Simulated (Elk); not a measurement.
# How a distortion at fixed volume moves the moments of LiVS2, part 2 of 2

Wanted: the trend of the moments of LiVS2 with a distortion at fixed volume.

Elk 11.2.3 (patched build); PBEsol with U = 4.10 eV, J = 0.90 eV on V d; all-electron APW+lo, Dirac cores, scalar-relativistic bands.

So far. Step 3 (Factor 0.92, start no spin polarisation): It lies 1287 meV a seeded atom over the parallel start. Step 4 (Factor 1.08, start ferro +): After 41 cycles the largest moment stands at 1.83 μB.

## (5) A faulty input

An input with a fault is tried, to see how the program answers.

Contents of elk.in:

```
tasks
  0

xctype
  22

rgkmax
  7.0

nempty
  14

swidth
  0.003

reducebf
  0.6

epsengy
  1e-05

maxscl
  100

lmaxi
  3

spinpol
  .true.

mixtype
  0

beta0
  0.002

sppath
  './'

avec
  6.38784121907 0.00000000000 0.00000000000
  -3.19392060954 5.53203277103 0.00000000000
  0.00000000000 0.00000000000 11.59932792557

atoms
  3
  'Li.in'
  1
  0.0000000000 0.0000000000 0.5000000000   0.000000 0.000000 0.000000
  'V.in'
  1
  0.0000000000 0.0000000000 0.0000000000   0.000000 0.000000 -0.200000
  'S.in'
  2
  0.3333333333 0.6666666667 0.2350000000   0.000000 0.000000 0.000000
  0.6666666667 0.3333333333 0.7650000000   0.000000 0.000000 0.000000

ngridk
  6 6 6

dft+u
  1 1
  2 2 0.150672 0.033074
```

Command:

```
$ OMP_NUM_THREADS=4 elk
```

Numbers of over 12 decimals in the logs are rounded to 6 here.

The program printed:

```text
┌─────────────────────────┐
│ Elk code version 11.2.3 │
└─────────────────────────┘

All units are atomic (Hartree, Bohr, etc.)

┌─────────────────────────────────────────────────┐
│ Ground-state run starting from atomic densities │
└─────────────────────────────────────────────────┘

Lattice vectors :
   6.387841219       0.000000000       0.000000000
  -3.193920610       5.532032771       0.000000000
   0.000000000       0.000000000       11.59932793

Species : 1 (Li)
 muffin-tin radius :    1.800000000
 atomic positions (lattice), magnetic fields (Cartesian) :
  1 :   0.00000000  0.00000000  0.00000000    0.00000000  0.00000000  0.00000000

Species : 2 (V)
 muffin-tin radius :    2.366627132
 atomic positions (lattice), magnetic fields (Cartesian) :
  1 :   0.00000000  0.00000000  0.50000000    0.00000000  0.00000000 -0.20000000

Species : 3 (S)
 muffin-tin radius :    2.169408204
 atomic positions (lattice), magnetic fields (Cartesian) :
  1 :   0.33333333 -0.33333333 -0.26500000    0.00000000  0.00000000  0.00000000
  2 :  -0.33333333  0.33333333  0.26500000    0.00000000  0.00000000  0.00000000

Total number of atoms per unit cell :    4
Total muffin-tin volume :    165.4874099
 ratio of muffin-tin to unit cell volume :   0.4037320952

Spin treatment :
 spin-polarised
 global magnetic field (Cartesian) :    0.000000000       0.000000000       0.000000000
 collinear magnetisation in z-direction

Number of Bravais lattice symmetries :   24
Number of crystal symmetries         :   12
Crystal has inversion symmetry
Real symmetric eigensolver will be used

k-point grid :      6     6     6
k-point offset :    0.000000000       0.000000000       0.000000000
k-point set is reduced with full crystal symmetry group
Total number of k-points :       34

Muffin-tin radius times maximum |G+k| :    7.000000000
 using average radius
Maximum |G+k| for APW functions       :    3.292009390
Maximum (1/2)|G+k|²                   :    5.418662913
Maximum |G| for potential and density :    12.00000000
Constant for pseudocharge density :    7
 order of it for each species :   14  14  14
 order of it for pair densities of each species (exact exchange by exxq0 0: 14) :    5  12  10
Radial integration step length :    1

G-vector grid sizes :     25    25    45
Number of G-vectors :    11973

Maximum angular momentum used for
 APW functions            :    8
 outer part of muffin-tin :    6

Number of empty states         :     56
Total number of valence states :    142
Total number of core states    :     30

Third-order local-orbitals added for an l without core states : T
Total number of local-orbitals :     37

Exchange-correlation functional :     22     0     0
 PBEsol, Phys. Rev. Lett. 100, 136406 (2008)
 gradient requirement :    1
 generalised gradient approximation (GGA)

DFT+U calculation
 fully localised limit (FLL)
 see Phys. Rev. B 52, R5467 (1995)
 species : 2 (V), l = 2, U =   0.15067200, J =   0.03307400

Smearing type :    3
 Fermi-Dirac
Smearing width :   0.3000000000E-02
Effective electronic temperature (K) :    947.3250744

Mixing type :    0
 Linear mixing

Kohn-Sham potential initialised from atomic data

┌──────────────────────────────┐
│ Self-consistent loop started │
└──────────────────────────────┘

[... earlier loops left out ...]

┌──────────────────┐
│ Loop number : 59 │
└──────────────────┘

[key lines of the parts left out:]
total energy                :     -1753.4797223216
```

Wall time 5 min (4 threads of Arm Neoverse V2, shared host); peak memory 0.3 GiB.

The run was cut off at its time limit.

The fault put into the input: linear mixing far too weak.

After 58 loops the RMS change of the potential stands at 6e+00 Ha, falling at every loop but slowly.

Each cycle moves so little that the limit comes first; a larger step or a mixer with history is the cure.

## (6) All points

The largest sphere moment, ferro + by c at fixed volume:

```csv
c at fixed volume (factor),"largest sphere moment, ferro + (μB)"
0.9200,1.81
0.9600,1.80
1.0000,1.79
1.0400,1.79
1.0800,1.83
```

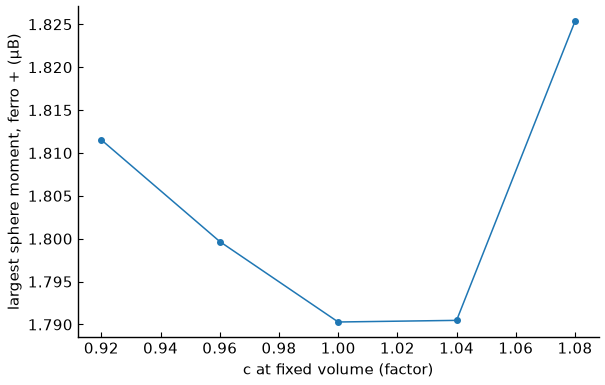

Largest sphere moment, ferro +, plotted against c at fixed volume.

Table of energy less that of the parallel start, no spin polarisation by c at fixed volume:

```csv
c at fixed volume (factor),"energy less that of the parallel start, no spin polarisation (meV a seeded atom)"
0.9200,1287
0.9600,1174
1.0000,1048
1.0400,906
1.0800,757
```

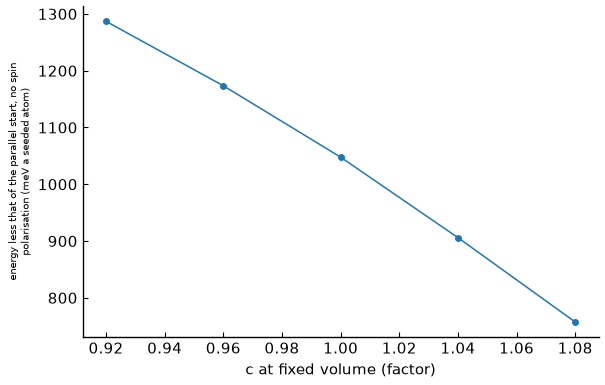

Energy less that of the parallel start, no spin polarisation against c at fixed volume.

## (7) Outcome

| Item | Value |
| --- | --- |
| moment, parallel start | 1.79 to 1.83 μB |
| states met from spin-polarised starts | ferromagnetic |

The moment of the parallel start goes from 1.81 μB at 0.92 to 1.83 μB at 1.08. The spinless run goes from 1287 to 757 meV a seeded atom against the parallel start. With a GGA and lmaxo under 10 this build's totals carry angular errors that reach some ten meV an atom in oxides, so smaller differences are in doubt. Under a U a part-filled d shell can order its orbitals; no such lower state was searched for, and the cell's symmetry can forbid it.

[Logs and program files are shortened in this print: banners, set-up blocks, solver, clock and traceback lines can be left out without a mark of their own.]

[Logs are printed without paths, hosts, clocks, repeated set-up lines and the standing remarks that a program may print on its own settings, such as how far it seeks lower states.]

[Hosts, paths, dates, database ids (printed as entryN), source tags and the programs' standing remarks are cut or masked in the printed files.]

[Where a cell is said to come from a database of computed structures, the database is the Materials Project.]
